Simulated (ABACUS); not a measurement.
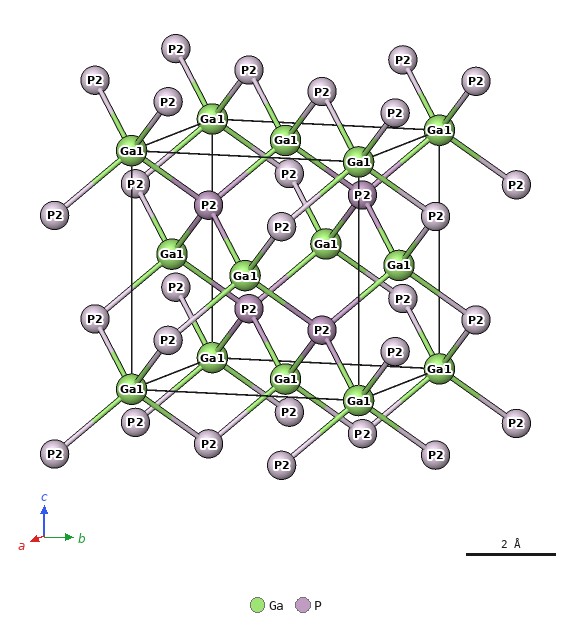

**Figure 1.** The input geometry (ball-and-stick view of the cell 4 times as large as that of the calculation, set on its symmetry axes, seen slightly off an axis; neighbours outside the cell are drawn fainter; atoms are numbered from 1 in the order of the input). Near neighbours in the crystal (not all of them lie inside the picture): Ga has 4 P at 2.36 Å; P has 4 Ga at 2.36 Å.

**Band-structure run of GaP (part 1 of 2)**

- system: GaP (F-43m, 2 atoms in the cell)
- method: Kohn-Sham DFT of a periodic cell, LDA, PseudoDojo NC SR 0.4.1 LDA stringent, no spin polarisation (ABACUS 3.10.1)

The structure derives from an entry of the Crystallography Open Database. It belongs to a series of runs on one base structure; here: bands on the converged density.

## Input
```
INPUT_PARAMETERS
suffix              GaP
calculation         nscf
basis_type          lcao
pseudo_dir          ./
orbital_dir         ./
symmetry            -1
dft_functional      pz
ecutwfc             114.0
pseudo_rcut         10
nspin               1
nbands              23
ks_solver           genelpa
smearing_method     fd
smearing_sigma      0.00367493
scf_thr             1e-07
scf_nmax            100
mixing_type         broyden
mixing_beta         0.7
init_chg            file
out_band            1
```

## File STRU
```
ATOMIC_SPECIES
Ga 69.7230 Ga.upf
P 30.9738 P.upf

NUMERICAL_ORBITAL
Ga_confined-atom_8au_3s3p2d.orb
P_confined-atom_7au_2s2p1d.orb

LATTICE_CONSTANT
1.8897261246

LATTICE_VECTORS
0.0000000000 2.7252500000 2.7252500000
2.7252500000 0.0000000000 2.7252500000
2.7252500000 2.7252500000 0.0000000000

ATOMIC_POSITIONS
Direct

Ga
0.0
1
0.0000000000 0.0000000000 0.0000000000 1 1 1

P
0.0
1
0.7500000000 0.7500000000 0.7500000000 1 1 1
```

## File KPT
```
K_POINTS
12
Line
0.00000000 0.00000000 0.00000000 10 // G
0.50000000 0.00000000 0.50000000 10 // X
0.50000000 0.25000000 0.75000000 10 // W
0.37500000 0.37500000 0.75000000 10 // K
0.00000000 0.00000000 0.00000000 10 // G
0.50000000 0.50000000 0.50000000 10 // L
0.62500000 0.25000000 0.62500000 10 // U
0.50000000 0.25000000 0.75000000 10 // W
0.50000000 0.50000000 0.50000000 10 // L
0.37500000 0.37500000 0.75000000 1 // K
0.62500000 0.25000000 0.62500000 10 // U
0.50000000 0.00000000 0.50000000 1 // X
```

Command:
```bash
OMP_NUM_THREADS=1 mpirun -np 4 abacus > log
```

## Log
```
ABACUS v3.10.1

               Atomic-orbital Based Ab-initio Computation at UStc

 ------------------------------------------------------------------------------------

 READING GENERAL INFORMATION
                           global_out_dir = OUT.GaP/
                           global_in_card = INPUT
                               pseudo_dir = ./
                              orbital_dir = ./
                                    DSIZE = 4
                                    GSIZE = 1

 READING UNITCELL INFORMATION
                                    ntype = 2
                  lattice constant (Bohr) = 1.88973
              lattice constant (Angstrom) = 1

 READING ATOM TYPE 1
                               atom label = Ga
                      L=0, number of zeta = 3
                      L=1, number of zeta = 3
                      L=2, number of zeta = 2
             number of atom for this type = 1

 READING ATOM TYPE 2
                               atom label = P
                      L=0, number of zeta = 2
                      L=1, number of zeta = 2
                      L=2, number of zeta = 1
             number of atom for this type = 1

                        TOTAL ATOM NUMBER = 2
DIRECT COORDINATES
    atom                   x                   y                   z     mag                  vx                  vy                  vz
taud_Ga1            0.0000000000        0.0000000000        0.0000000000  0.0000        0.0000000000        0.0000000000        0.0000000000
taud_P1            0.7500000000        0.7500000000        0.7500000000  0.0000        0.0000000000        0.0000000000        0.0000000000

                          Volume (Bohr^3) = 273.178
                             Volume (A^3) = 40.4807

 Lattice vectors: (Cartesian coordinate: in unit of a_0)
                   +0            +2.72525            +2.72525
             +2.72525                  +0            +2.72525
             +2.72525            +2.72525                  +0
 Reciprocal vectors: (Cartesian coordinate: in unit of 2 pi/a_0)
            -0.183469           +0.183469           +0.183469
            +0.183469           -0.183469           +0.183469
            +0.183469           +0.183469           -0.183469
 The esolver type has been set to : ksdft_lcao

                PAO radial cut off (Bohr) = 10

 Read in pseudopotential file is Ga.upf
                     pseudopotential type = NC
          exchange-correlation functional = SLAPWNOGXNOGC
                 nonlocal core correction = 1
                        valence electrons = 21
                                     lmax = 2
                           number of zeta = 5
                     number of projectors = 6
                           L of projector = 0
                           L of projector = 0
                           L of projector = 1
                           L of projector = 1
                           L of projector = 2
                           L of projector = 2
 XC functional updated to : pz
          exchange-correlation functional = PZ
                PAO radial cut off (Bohr) = 10

 Read in pseudopotential file is P.upf
                     pseudopotential type = NC
          exchange-correlation functional = SLAPWNOGXNOGC
                 nonlocal core correction = 1
                        valence electrons = 5
                                     lmax = 2
                           number of zeta = 2
                     number of projectors = 6
                           L of projector = 0
                           L of projector = 0
                           L of projector = 1
                           L of projector = 1
                           L of projector = 2
                           L of projector = 2
 XC functional updated to : pz
          exchange-correlation functional = PZ
     initial pseudo atomic orbital number = 17

 SETUP THE ELECTRONS NUMBER
            electron number of element Ga = 21
      total electron number of element Ga = 21
             electron number of element P = 5
       total electron number of element P = 5
            AUTOSET number of electrons:  = 26
                           occupied bands = 13
                                   NLOCAL = 35
                                   NBANDS = 23
                                   NBANDS = 23
                                   NLOCAL = 35

%%%%%%%%%%%%%%%%%%%%%%%%%%%%%%%%%%%%%%%%%%%%%%%%%%%%%%%%%%%%%%%%%%%%%%%%%%%%%%%%%%%%%%%%%%%%%%%%%%%%%%%%%%
 Warning: the number of valence electrons in pseudopotential > 3 for Ga: [Ar] 3d10 4s2 4p1
 Pseudopotentials with additional electrons can yield (more) accurate outcomes, but may be less efficient.
 If you're confident that your chosen pseudopotential is appropriate, you can safely ignore this warning.
%%%%%%%%%%%%%%%%%%%%%%%%%%%%%%%%%%%%%%%%%%%%%%%%%%%%%%%%%%%%%%%%%%%%%%%%%%%%%%%%%%%%%%%%%%%%%%%%%%%%%%%%%%

 SETUP THE PLANE WAVE BASIS
 energy cutoff for charge/potential (unit:Ry) = 456
            fft grid for charge/potential = [ 50, 50, 50 ]
                        fft grid division = [ 5, 5, 5 ]
        big fft grid for charge/potential = [ 10, 10, 10 ]
                                     nbxx = 300
                                     nrxx = 37500

 SETUP PLANE WAVES FOR CHARGE/POTENTIAL
                    number of plane waves = 44975
                         number of sticks = 1663

 PARALLEL PW FOR CHARGE/POTENTIAL
     PROC   COLUMNS(POT)             PW
        1            416          11245
        2            416          11245
        3            415          11242
        4            416          11243
 --------------- sum -------------------
        4           1663          44975
                            number of |g| = 410
                                  max |g| = 41.2011
                                  min |g| = 0.100983

----------- Double Check Mixing Parameters Begin ------------
mixing_type: broyden
mixing_beta: 0.7
mixing_gg0: 1
mixing_gg0_min: 0.1
mixing_ndim: 8
----------- Double Check Mixing Parameters End ------------

 SETUP K-POINTS
                                    nspin = 1
                                   nkstot = 102
K-POINTS DIRECT COORDINATES
 KPOINTS    DIRECT_X    DIRECT_Y    DIRECT_Z  WEIGHT
       1  0.00000000  0.00000000  0.00000000  1.0000
       2  0.05000000  0.00000000  0.05000000  1.0000
       3  0.10000000  0.00000000  0.10000000  1.0000
       4  0.15000000  0.00000000  0.15000000  1.0000
       5  0.20000000  0.00000000  0.20000000  1.0000
       6  0.25000000  0.00000000  0.25000000  1.0000
       7  0.30000000  0.00000000  0.30000000  1.0000
       8  0.35000000  0.00000000  0.35000000  1.0000
       9  0.40000000  0.00000000  0.40000000  1.0000
      10  0.45000000  0.00000000  0.45000000  1.0000
      11  0.50000000  0.00000000  0.50000000  1.0000
      12  0.50000000  0.02500000  0.52500000  1.0000
      13  0.50000000  0.05000000  0.55000000  1.0000
      14  0.50000000  0.07500000  0.57500000  1.0000
      15  0.50000000  0.10000000  0.60000000  1.0000
      16  0.50000000  0.12500000  0.62500000  1.0000
      17  0.50000000  0.15000000  0.65000000  1.0000
      18  0.50000000  0.17500000  0.67500000  1.0000
      19  0.50000000  0.20000000  0.70000000  1.0000
      20  0.50000000  0.22500000  0.72500000  1.0000
      21  0.50000000  0.25000000  0.75000000  1.0000
      22  0.48750000  0.26250000  0.75000000  1.0000
      23  0.47500000  0.27500000  0.75000000  1.0000
      24  0.46250000  0.28750000  0.75000000  1.0000
      25  0.45000000  0.30000000  0.75000000  1.0000
      26  0.43750000  0.31250000  0.75000000  1.0000
      27  0.42500000  0.32500000  0.75000000  1.0000
      28  0.41250000  0.33750000  0.75000000  1.0000
      29  0.40000000  0.35000000  0.75000000  1.0000
      30  0.38750000  0.36250000  0.75000000  1.0000
[... 72 further k points ...]

           k-point number in this process = 102
       minimum distributed K point number = 102

[... K-POINTS CARTESIAN COORDINATES: 102 rows ...]

[... K-POINTS DIRECT COORDINATES: 102 rows ...]

 SETUP PLANE WAVES FOR WAVE FUNCTIONS
     energy cutoff for wavefunc (unit:Ry) = 114
              fft grid for wave functions = [ 50, 50, 50 ]
                    number of plane waves = 6735
                         number of sticks = 475

 PARALLEL PW FOR WAVE FUNCTIONS
     PROC   COLUMNS(POT)             PW
        1            118           1684
        2            119           1683
        3            119           1684
        4            119           1684
 --------------- sum -------------------
        4            475           6735

 SET NONLOCAL PSEUDOPOTENTIAL PROJECTORS
 SET NONLOCAL PSEUDOPOTENTIAL PROJECTORS
 max number of nonlocal projetors among all species is 6

 -------------------------------------------
 NONSELF-CONSISTENT
 -------------------------------------------

 SETUP SEARCHING RADIUS FOR PROGRAM TO SEARCH ADJACENT ATOMS
                  longest orb rcut (Bohr) = 8
   longest nonlocal projector rcut (Bohr) = 1.74
                     search radius (Bohr) = 19.5
              searching radius is (Bohr)) = 19.5
         searching radius unit is (Bohr)) = 1.89
                         PeriodicBoundary = 1
                        Radius(unit:lat0) = 10.3
                                   glayer = [ 5, 5, 5 ]
                             glayer_minus = [ 4, 4, 4 ]
```
